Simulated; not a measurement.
**ZnS: response to strain**

Aim: deform ZnS (zz strain of +2 %) and compute stress, forces and field gradients with LAPW, PAW and all-electron datasets made for the crystal.

Program: an electronic-structure code. Level of theory: DFT PBEsol, scalar-relativistic. These are calculated values, not measurements.

### Step 1. The structure to begin with

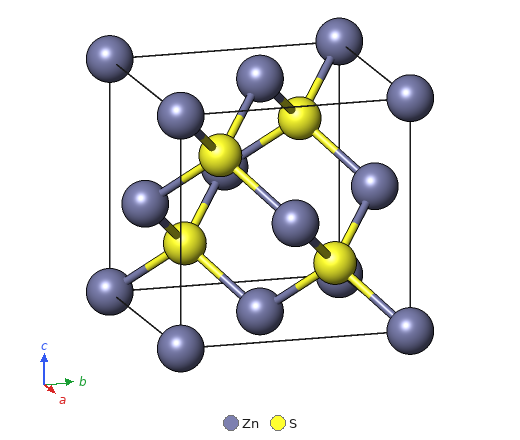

The starting structure, seen slightly off an axis (zinc blue, sulfur yellow). Atoms on the faces are drawn again on the opposite ones. The cell drawn here is the conventional one.

Coordinates:

```
Zn S
1.0
     0.00000    2.70465    2.70465
     2.70465    0.00000    2.70465
     2.70465    2.70465    0.00000
Zn S
1 1
Direct
  0.00000 0.00000 0.00000
  0.75000 0.75000 0.75000
```

Atoms are numbered in the order of the input: Zn1, S2.

### Step 2. The deformed structure

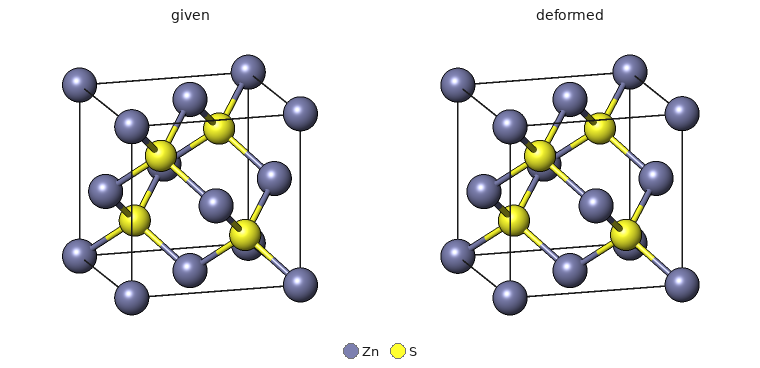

Given and deformed, at one scale.

Space group F-43m before, I-4m2 after.

### Step 3. Full-potential LAPW

input.yaml reads:

```yaml
crystal:
  lattice:
    - [0.0, 2.70465, 2.758743]
    - [2.70465, 0.0, 2.758743]
    - [2.70465, 2.70465, 0.0]
  atoms:
    - { symbol: Zn, position: [0.0, 0.0, 0.0] }
    - { symbol: S, position: [0.75, 0.75, 0.75] }
kpoints:
  mp_grid: { grid: [9, 9, 9] }
  band_path:
    path:
      - [0.0, 0.0, 0.0]
      - [0.5, 0.0, 0.5]
      - [0.75, 0.25, 0.5]
      - [0.5, 0.5, 0.5]
      - [0.0, 0.0, 0.0]
      - [0.5, 0.5, 0.0]
      - [0.6298539023, 0.6298539023, 0.2597078047]
      - [0.3701460977, 0.3701460977, 0.7402921953]
      - [0.0, 0.0, 0.0]
    npoints: 5
scf:
  occupations: { method: fermi_dirac, width: 0.01 }
hamiltonian:
  xc: pbesol
  pseudopotentials: { kind: all_electron, lapw: { basis_error: 0.00025 } }
output:
  forces: true
  stress: true
  eigenvalues: true
```

Launch:

```sh
dft run input.yaml --threads 1 --pin off --max-ram 3072MiB --backend cpu --events-out ev --progress --plain --runs-dir out
```

The log of the run, cut to the lines that bear on the results:

```text
LAPW: plane waves up to 9.223 Å⁻¹, error target 2.5e-4 eV per atom; small_component_spin mean_spin; S in spheres of 1.055 Å, 14 of its electrons in bands, Dirac shells []; Zn in spheres of 1.303 Å, 20 of its electrons in bands, Dirac shells []
[...]
Pseudopotentials: kind: all_electron
Pseudopotential: Zn, LAPW, valence charge 20, Koelling and Harmon's equation, gaussian nucleus
Pseudopotential: S, LAPW, valence charge 14, Koelling and Harmon's equation, gaussian nucleus
Functional definition: PBEsol
[...]
Crystal: 2 atoms, lattice volume = 40.361 Å³
Basis set: ecut = 324.11299120525507 eV, 533 PW (Γ), exchange–correlation at level 2
Bands: 21, of which v1, the nominal top of the filled ones, is band 17 counted from 1 (16 counted from 0)
Symmetry: 8 space group operations
Space group: I-4m2 (ITA 119), of the structure as read, at distance tolerance 3.4e-5 Å
k-points: 75 of 729 (time reversal used)
[...]
SCF iter   1: F=—  HF=-59682.464215 eV  |F-HF|=—  |Δ(HF+E_count)|=         —  Δρ=3.78e-2  dr2=9.38e-1  ethr=2.75e-3  ⟨swp⟩=2.0  Hψ=10709  notcnv=0
[...]
the basis was enlarged: its passes take 1.7 MiB over the memory plan, 1 of 1 planned eigensolver slots
[...]
SCF iter   7: F=-59682.048838 eV  HF=-59682.048838 eV  |F-HF|=7.95e-9  |Δ(HF+E_count)|=   1.03e-6  Δρ=4.00e-6  dr2=5.01e-9  ethr=2.10e-9  ⟨swp⟩=3.0  Hψ=4590  notcnv=0
[...]
NSCF: frozen V_eff on 41 k-points
SCF converged after 7 iterations
Free energy (F): -59682.048838 eV
[...]
E sigma→0 (E₀):  -59682.048838 eV
Fermi energy:    7.841862 eV
[...]
--- Forces (eV/Å), atoms counted from 1 ---
  atom   1  Zn     0.00000000     0.00000000     0.00000000
  atom   2  S     -0.00000000     0.00000000     0.00000000
[...]
--- Stress (GPa, compression-positive) ---
       -3.187892      -0.000000       0.000000
       -0.000000      -3.187892       0.000000
        0.000000       0.000000      -4.084198
  P = ⅓ Tr σ = -3.4867 GPa (-34.867 kbar)
--- Band table (eV; the first three rows and the last of 75) ---
  k-point 0: bands = ["-197.3680", "-142.4250", "-142.4214", "-142.4214", "-117.6107", "-71.9431", "-71.9431", "-71.9374", "-6.1057", "0.5959", "0.6071", "0.6071", "1.0718", "1.0779", "6.8391", "6.9110", "6.9110", "8.7658", "13.1820", "13.1835", "13.1835"]
[...]
```

It took 18 s on 1 thread of Intel Xeon 6975P-C (Granite Rapids), shared host; peak memory 0.43 GiB.

In short: pressure -3.49 GPa; gap 1.85 eV, direct at Γ.

### Step 4. PAW on the default files

input.yaml reads:

```yaml
crystal:
  lattice:
    - [0.0, 2.70465, 2.758743]
    - [2.70465, 0.0, 2.758743]
    - [2.70465, 2.70465, 0.0]
  atoms:
    - { symbol: Zn, position: [0.0, 0.0, 0.0] }
    - { symbol: S, position: [0.75, 0.75, 0.75] }
kpoints:
  mp_grid: { grid: [9, 9, 9] }
scf:
  occupations: { method: fermi_dirac, width: 0.01 }
hamiltonian:
  xc: pbesol
  pseudopotentials: { kind: paw }
output:
  forces: true
  stress: true
  eigenvalues: true
  efg: { contact_densities: true }
  write_density: true
  write_potential: true
  elf: true
  volumetric_format: npy
```

Launch:

```sh
dft run input.yaml --threads 1 --pin off --max-ram 3072MiB --backend cpu --events-out ev --progress --plain --runs-dir out
```

The log of the run, cut to the lines that bear on the results:

```text
[...]
Pseudopotentials: kind: paw
Pseudopotential: Zn, paw, valence charge 12, recommended cutoff 420 eV (normal)
Pseudopotential: S, paw, valence charge 6, recommended cutoff 420 eV (normal)
Functional definition: PBEsol
[...]
Crystal: 2 atoms, lattice volume = 40.361 Å³
Basis set: ecut = 420 eV, 789 PW (Γ), exchange–correlation on 54×54×54 points (8 copies of the dense FFT grid, shifted against one another)
Bands: 13, of which v1, the nominal top of the filled ones, is band 9 counted from 1 (8 counted from 0)
Symmetry: 8 space group operations
Space group: I-4m2 (ITA 119), of the structure as read, at distance tolerance 3.4e-5 Å
k-points: 75 of 729 (time reversal used)
[...]
SCF iter   1: F=—  HF=-4167.421291 eV  |F-HF|=—  |Δ(HF+E_count)|=         —  Δρ=5.41e-3  dr2=1.46e-2  ethr=1.77e-3  ⟨swp⟩=5.8  Hψ=5968  notcnv=0
[...]
Fermi energy:    6.347085 eV
[...]
--- Forces (eV/Å), atoms counted from 1 ---
  atom   1  Zn    -0.00000000    -0.00000000    -0.00000000
  atom   2  S      0.00000000    -0.00000000     0.00000000
[...]
--- Stress (GPa, compression-positive) ---
       -3.193499       0.000000       0.000000
       -0.000000      -3.193499       0.000000
       -0.000000       0.000000      -4.089996
  P = ⅓ Tr σ = -3.4923 GPa (-34.923 kbar)
--- PAW observables at the nuclei: V_zz in 10²¹ V/m², potentials from the cell's mean, atoms counted from 1 ---
  atom   1  Zn V_zz =    -0.358907   η = 0.0000   by run symmetry: allowed
            electrostatic potential = -3941.145457 V   contact ρ = 166267.023613 e/Å³
  atom   2  S  V_zz =    +0.421420   η = 0.0000   by run symmetry: allowed
            electrostatic potential = -1632.464993 V   contact ρ = 19698.478278 e/Å³
--- Band table (eV; the first three rows and the last of 75) ---
  k-point 0: bands = ["-7.6015", "-0.8985", "-0.8869", "-0.8869", "-0.4217", "-0.4161", "5.3460", "5.4180", "5.4180", "7.2693", "11.6861", "11.6876", "11.6876"]
[...]
```

Run time: 3.7 s. Hardware: 1 thread of Intel Xeon 6975P-C (Granite Rapids), shared host; peak memory 0.45 GiB.

This run gives: pressure -3.49 GPa; gap on the k mesh 1.85 eV (an odd mesh misses the zone boundary); Vzz Zn1 -0.36 (η = 0.00), S2 0.42 (η = 0.00) (10²¹ V/m²).

The fields are shown in the conventional cell of this run's space group, carried over from its grid by interpolation.

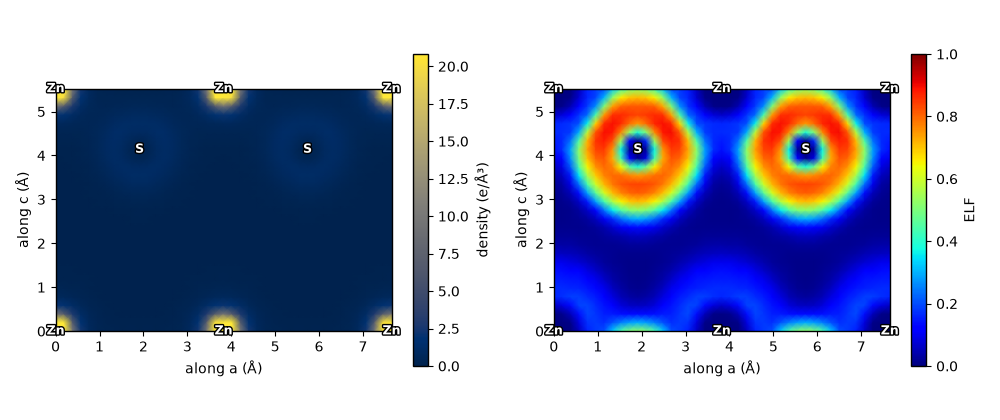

Density (left) and ELF (right) in a lattice plane of the grid's cell (edges 3.82 and 5.52 Å, at 0.000 of the third edge), which holds Zn and S. Only atoms in the plane are labelled; the density scale stops at 20.82 e/Å³. Both are smooth fields of the valence electrons: close to the nuclei they are not physical.

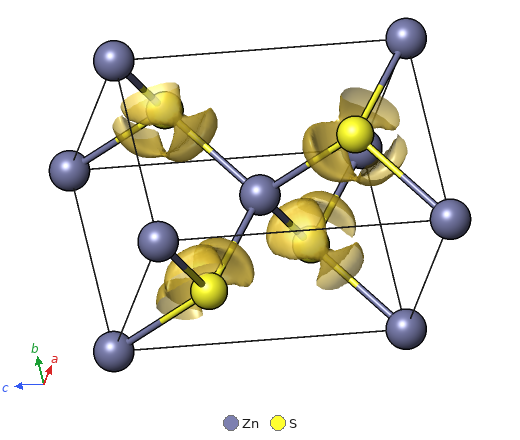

Surface of ELF = 0.84, drawn in one cell.

Outside the cores ELF peaks at 0.90 on the S–Zn line, 0.9 Å from S.

### Step 5. Datasets made for this crystal

Edit input.yaml of step 4 so:

```diff
@@ -14,3 +14,3 @@
   xc: pbesol
-  pseudopotentials: { kind: paw }
+  pseudopotentials: { kind: all_electron, datasets: crystal }
 output:
@@ -20,5 +20 @@
   efg: { contact_densities: true }
-  write_density: true
-  write_potential: true
-  elf: true
-  volumetric_format: npy
```

Launch:

```sh
dft run input.yaml --threads 1 --pin off --max-ram 3072MiB --backend cpu --events-out ev --progress --plain --runs-dir out
```

The log of the run, cut to the lines that bear on the results:

```text
[...]
Pseudopotentials: kind: all_electron
Pseudopotential: Zn, paw, valence charge 20, recommended cutoff 280 eV (normal), Koelling and Harmon's equation, gaussian nucleus
Pseudopotential: S, paw, valence charge 6, recommended cutoff 280 eV (normal), Koelling and Harmon's equation, gaussian nucleus
Functional definition: PBEsol
[...]
Crystal: 2 atoms, lattice volume = 40.361 Å³
Basis set: ecut = 280 eV, 411 PW (Γ), exchange–correlation on 48×48×48 points (8 copies of the dense FFT grid, shifted against one another)
Bands: 13, of which v1, the nominal top of the filled ones, is band 9 counted from 1 (8 counted from 0)
Symmetry: 8 space group operations
Space group: I-4m2 (ITA 119), of the structure as read, at distance tolerance 3.4e-5 Å
k-points: 75 of 729 (time reversal used)
[...]
  atom   1  Zn    -0.00000000     0.00000000     0.00000000
  atom   2  S      0.00000000     0.00000000     0.00000000
[...]
--- Stress (GPa, compression-positive) ---
       -3.188695      -0.000000       0.000000
        0.000000      -3.188695       0.000000
        0.000000       0.000000      -4.085105
  P = ⅓ Tr σ = -3.4875 GPa (-34.875 kbar)
  It holds what live shells' own plane waves past their cutoff add
--- PAW observables at the nuclei: V_zz in 10²¹ V/m², potentials from the cell's mean, atoms counted from 1 ---
  atom   1  Zn V_zz =    -0.359424   η = 0.0000   by run symmetry: allowed
            electrostatic potential = -3939.462554 V   contact ρ = 166336.860370 e/Å³
  atom   2  S  V_zz =    +0.418948   η = 0.0000   by run symmetry: allowed
            electrostatic potential = -1631.001627 V   contact ρ = 19716.411742 e/Å³
--- Band table (eV; the first three rows and the last of 75) ---
  k-point 0: bands = ["-6.1057", "0.5957", "0.6070", "0.6070", "1.0716", "1.0778", "6.8391", "6.9110", "6.9110", "8.7658", "13.1820"]
[...]
```

Wall time 9.6 s (1 thread of Intel Xeon 6975P-C (Granite Rapids), shared host); peak memory 0.59 GiB.

This run gives: pressure -3.49 GPa; gap on the k mesh 1.85 eV (an odd mesh misses the zone boundary); Vzz Zn1 -0.36 (η = 0.00), S2 0.42 (η = 0.00) (10²¹ V/m²).

### Step 6. Side by side

Stress (GPa, compression positive):

```tsv
method	xx	yy	zz	yz	xz	xy
LAPW	-3.19	-3.19	-4.08	0.00	0.00	0.00
PAW	-3.19	-3.19	-4.09	0.00	0.00	0.00
crystal datasets	-3.19	-3.19	-4.09	0.00	0.00	0.00
```

```
          method  pressure (GPa)  gap on the k mesh (eV)  Vzz Zn1 (10²¹ V/m²)  Vzz S2 (10²¹ V/m²)  SCF cycles, all passes
            LAPW           -3.49                    1.85                    –                   –                       7
             PAW           -3.49                    1.85                -0.36                0.42                       6
crystal datasets           -3.49                    1.85                -0.36                0.42                       9
```

### Step 7. Summary of results

```
                                 quantity                                              value
                                 pressure  LAPW -3.49, PAW -3.49, crystal datasets -3.49 GPa
largest shear or deviatoric stress (LAPW)                                           0.60 GPa
```

**Reading.** The largest part of the stress beyond the pressure is 0.60 GPa in size, in the zz component; the atoms are carried along and not relaxed. No run of the undeformed cell stands beside it, so the pressure holds what the given cell had before the change. PAW: stress within 0.01 GPa of LAPW. Crystal datasets: stress within 0.01 GPa of LAPW.
